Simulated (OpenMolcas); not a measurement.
## Run report: Ni³⁺, multiconfigurational calculation

- system: Ni³⁺, among 2 point charges of −1.5 e at 1.78 Å, linear (D∞h), whose field is part of the energies.
- method: state-averaged SS-CASPT2, IPEA shift 0.25, imaginary shift 0.1 hartree, closed shells 3s 3p correlated, active space 7 electrons in the shell 3d, basis ANO-RCC-VTZP, DKH2 scalar Hamiltonian, spin-orbit coupling by RASSI with atomic mean-field integrals (OpenMolcas)

### The input
```
&GATEWAY
Coord
1

Ni 0.0 0.0 0.0
Basis=ANO-RCC-VTZP
Group=XYZ
NoMove
AngMom=0.0 0.0 0.0
AMFI
XField
1 Angstrom 0
0.000000 0.000000 1.780000 -1.500000
&SEWARD
&RASSCF
FileOrb=start.orb
Symmetry=1
Spin=4
nActEl=7 0 0
Inactive=3 6
Ras2=5 0
CIRoot=10 10 1
SDav=10
CIMx=300
Iter=120 100
PrWF=0.3
OrbListing=Nothing
MaxOrb=0
>>> COPY $Project.JobIph JOB001
&RASSCF
FileOrb=start.orb
Symmetry=1
Spin=2
nActEl=7 0 0
Inactive=3 6
Ras2=5 0
CIRoot=40 40 1
SDav=40
CIMx=300
Iter=120 100
PrWF=0.3
OrbListing=Nothing
MaxOrb=0
>>> COPY $Project.JobIph JOB002
&RASSI
NrOfJobIphs=2 10 40
1 2 3 4 5 6 7 8 9 10
1 2 3 4 5 6 7 8 9 10 11 12 13 14 15 16 17 18 19 20 21 22 23 24 25 26 27
28 29 30 31 32 33 34 35 36 37 38 39 40
IphNames
JOB001
JOB002
EJob
SpinOrbit
DIPRint=1.0
SOCoupling=1000.0
Subsets=2
Property=9
'ANGMOM' 1 'ANGMOM' 2 'ANGMOM' 3 'MLTPL  1' 1 'MLTPL  1' 2 'MLTPL  1' 3
'AMFI' 1 'AMFI' 2 'AMFI' 3
SOProperty=3
'ANGMOM' 1 'ANGMOM' 2 'ANGMOM' 3
>>> COPY JOB001 $Project.JobIph
&CASPT2
Multistate=10 1 2 3 4 5 6 7 8 9 10
NoMult
Frozen=2 3
IPEA=0.25
Imaginary=0.1
MaxIter=60
WThr=0.0 0.3 0.05
PrWF=0.5
NoMix
>>> COPY JOB002 $Project.JobIph
&CASPT2
Multistate=40 1 2 3 4 5 6 7 8 9 10 11 12 13 14 15 16 17 18 19 20 21 22
23 24 25 26 27 28 29 30 31 32 33 34 35 36 37 38 39 40
NoMult
Frozen=2 3
IPEA=0.25
Imaginary=0.1
MaxIter=60
WThr=0.0 0.3 0.05
PrWF=0.5
NoMix
```

The file start.orb holds starting orbitals from an earlier step. A driver script formed the levels outside the program, from RASSI's spin-orbit matrix and the CASPT2 energies (for multi-state variants, the effective Hamiltonian), averaged over the components of each term or state. The log and the time are those of the CASPT2 step.

Hardware: 1 thread of Intel Xeon (Sapphire Rapids), 10 GiB of memory available, shared host.

Launched with:
```bash
OMP_NUM_THREADS=1 MOLCAS_MEM=1689 MOLCAS_PROJECT=a pymolcas a.inp > a.log  # once for each step of the input, in one work folder
```

### The program's output (extracts)
```
--- CASPT2 ---
Orbital specifications:
      -----------------------

      Symmetry species                           1   2
                                                ag  au
      Frozen orbitals                            2   3
      Inactive orbitals                          1   3
      Active orbitals                            5   0
      Secondary orbitals                        22  23
      Deleted orbitals                           0   0
      Number of basis functions                 30  29
Type of calculation                        SS-CASPT2
      Fock operator                              state-specific
      IPEA shift                                 0.25
      Real shift                                 0.00
      Imaginary shift                            0.10
      The input orbitals will be transformed to quasi-canonical
Reference energy:       -1519.7073258820
      E2 (Non-variational):      -0.5342510146
      Shift correction:          -0.0000719356
      E2 (Variational):          -0.5343229502
      Total energy:           -1520.2416488323
      Residual norm:              0.0000005142
      Reference weight:           0.95053
      Contributions to the CASPT2 correlation energy
      Active & Virtual Only:         -0.1883256741
      One Inactive Excited:          -0.2553267532
      Two Inactive Excited:          -0.0905985874
Reference energy:       -1519.7073258820
      E2 (Non-variational):      -0.5342511072
      Shift correction:          -0.0000719357
      E2 (Variational):          -0.5343230429
      Total energy:           -1520.2416489249
      Residual norm:              0.0000005142
      Reference weight:           0.95053
      Contributions to the CASPT2 correlation energy
      Active & Virtual Only:         -0.1883257266
      One Inactive Excited:          -0.2553267932
      Two Inactive Excited:          -0.0905985874
::    CASPT2 Root  1     Total energy:  -1520.24164883
::    CASPT2 Root  2     Total energy:  -1520.24164892
::    CASPT2 Root  3     Total energy:  -1520.23382476
::    CASPT2 Root  4     Total energy:  -1520.22842142
::    CASPT2 Root  5     Total energy:  -1520.22842142
::    CASPT2 Root  6     Total energy:  -1520.22156790
::    CASPT2 Root  7     Total energy:  -1520.22156790
::    CASPT2 Root  8     Total energy:  -1520.16902109
::    CASPT2 Root  9     Total energy:  -1520.12442470
::    CASPT2 Root 10     Total energy:  -1520.12442469
--- CASPT2 ---
Orbital specifications:
      -----------------------

      Symmetry species                           1   2
                                                ag  au
      Frozen orbitals                            2   3
      Inactive orbitals                          1   3
      Active orbitals                            5   0
      Secondary orbitals                        22  23
      Deleted orbitals                           0   0
      Number of basis functions                 30  29
Type of calculation                        SS-CASPT2
      Fock operator                              state-specific
      IPEA shift                                 0.25
      Real shift                                 0.00
      Imaginary shift                            0.10
      The input orbitals will be transformed to quasi-canonical
Reference energy:       -1519.6057718954
      E2 (Non-variational):      -0.5408649897
      Shift correction:          -0.0000677129
      E2 (Variational):          -0.5409327026
      Total energy:           -1520.1467045981
      Residual norm:              0.0000001895
      Reference weight:           0.95037
      Contributions to the CASPT2 correlation energy
      Active & Virtual Only:         -0.1917278410
      One Inactive Excited:          -0.2568183869
      Two Inactive Excited:          -0.0923187618
Reference energy:       -1519.6057718954
      E2 (Non-variational):      -0.5408976912
      Shift correction:          -0.0000677666
      E2 (Variational):          -0.5409654578
      Total energy:           -1520.1467373532
      Residual norm:              0.0000001894
      Reference weight:           0.95036
      Contributions to the CASPT2 correlation energy
      Active & Virtual Only:         -0.1917315016
      One Inactive Excited:          -0.2568422322
      Two Inactive Excited:          -0.0923239574
::    CASPT2 Root  1     Total energy:  -1520.14670460
::    CASPT2 Root  2     Total energy:  -1520.14673735
::    CASPT2 Root  3     Total energy:  -1520.14911642
::    CASPT2 Root  4     Total energy:  -1520.14911642
::    CASPT2 Root  5     Total energy:  -1520.14771190
::    CASPT2 Root  6     Total energy:  -1520.14338541
::    CASPT2 Root  7     Total energy:  -1520.14335644
::    CASPT2 Root  8     Total energy:  -1520.13412198
::    CASPT2 Root  9     Total energy:  -1520.13261006
::    CASPT2 Root 10     Total energy:  -1520.13261124
::    CASPT2 Root 11     Total energy:  -1520.13265642
::    CASPT2 Root 12     Total energy:  -1520.13265642
::    CASPT2 Root 13     Total energy:  -1520.12565152
::    CASPT2 Root 14     Total energy:  -1520.12563771
::    CASPT2 Root 15     Total energy:  -1520.13535984
::    CASPT2 Root 16     Total energy:  -1520.13535984
::    CASPT2 Root 17     Total energy:  -1520.11208191
::    CASPT2 Root 18     Total energy:  -1520.11208669
::    CASPT2 Root 19     Total energy:  -1520.11609192
::    CASPT2 Root 20     Total energy:  -1520.11614113
::    CASPT2 Root 21     Total energy:  -1520.11734926
::    CASPT2 Root 22     Total energy:  -1520.09413077
::    CASPT2 Root 23     Total energy:  -1520.09412955
::    CASPT2 Root 24     Total energy:  -1520.09734788
::    CASPT2 Root 25     Total energy:  -1520.09722633
::    CASPT2 Root 26     Total energy:  -1520.09722633
::    CASPT2 Root 27     Total energy:  -1520.07311613
::    CASPT2 Root 28     Total energy:  -1520.07311610
::    CASPT2 Root 29     Total energy:  -1520.03231208
::    CASPT2 Root 30     Total energy:  -1520.02866847
```

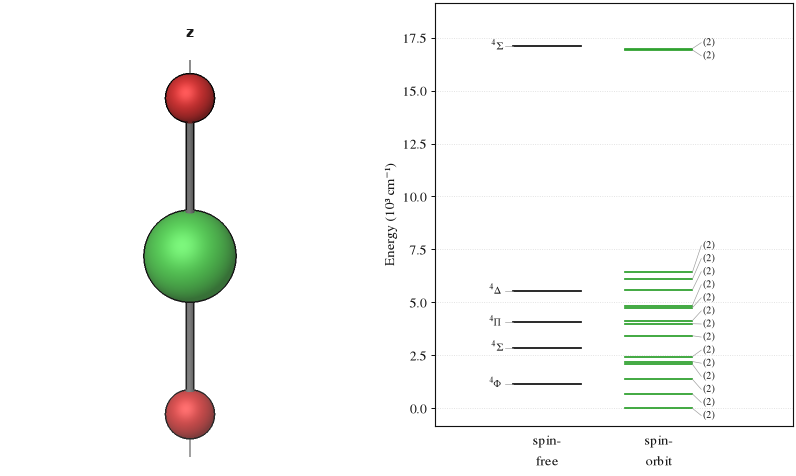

Fig. 1: Ni³⁺ (3d⁷) among 2 point charges of −1.5 e at 1.78 Å, arranged as: linear (D∞h), with its levels. Labels give the representation in O, Td, D4 or D3 as the site allows (double group for half-integer spin) where it could be assigned and, in brackets, the degeneracy; spin-free states, where drawn, share the zero of the spin-orbit levels. The ground level is a Kramers doublet, 100 % from states of spin multiplicity 4. Its principal g values are 0.00, 0.00 and 12.00, easy-axis. The next level lies at 680 cm⁻¹. The lowest spin-free state is ⁴Φ, from the free-ion F term; of the same spin there follow at 1,720 cm⁻¹ (⁴Σ), 2,900 cm⁻¹ (⁴Π) and 4,410 cm⁻¹ (⁴Δ) above it.

### Summary

- outcome: converged
- energy of the lowest spin-free term: −1520.24165 hartree
- energy of the lowest spin-orbit level: −1520.24689 hartree
- CASPT2 correlation energy: −0.5343 hartree
- largest spread among components of a term: 10.8 cm⁻¹
- lowest reference weight: 0.944
- wall time: 5.1 s

### Remarks

Limits: point charges lack covalency, field too small at true ligand charges; small active space favours high spin, ground spin may be wrong.
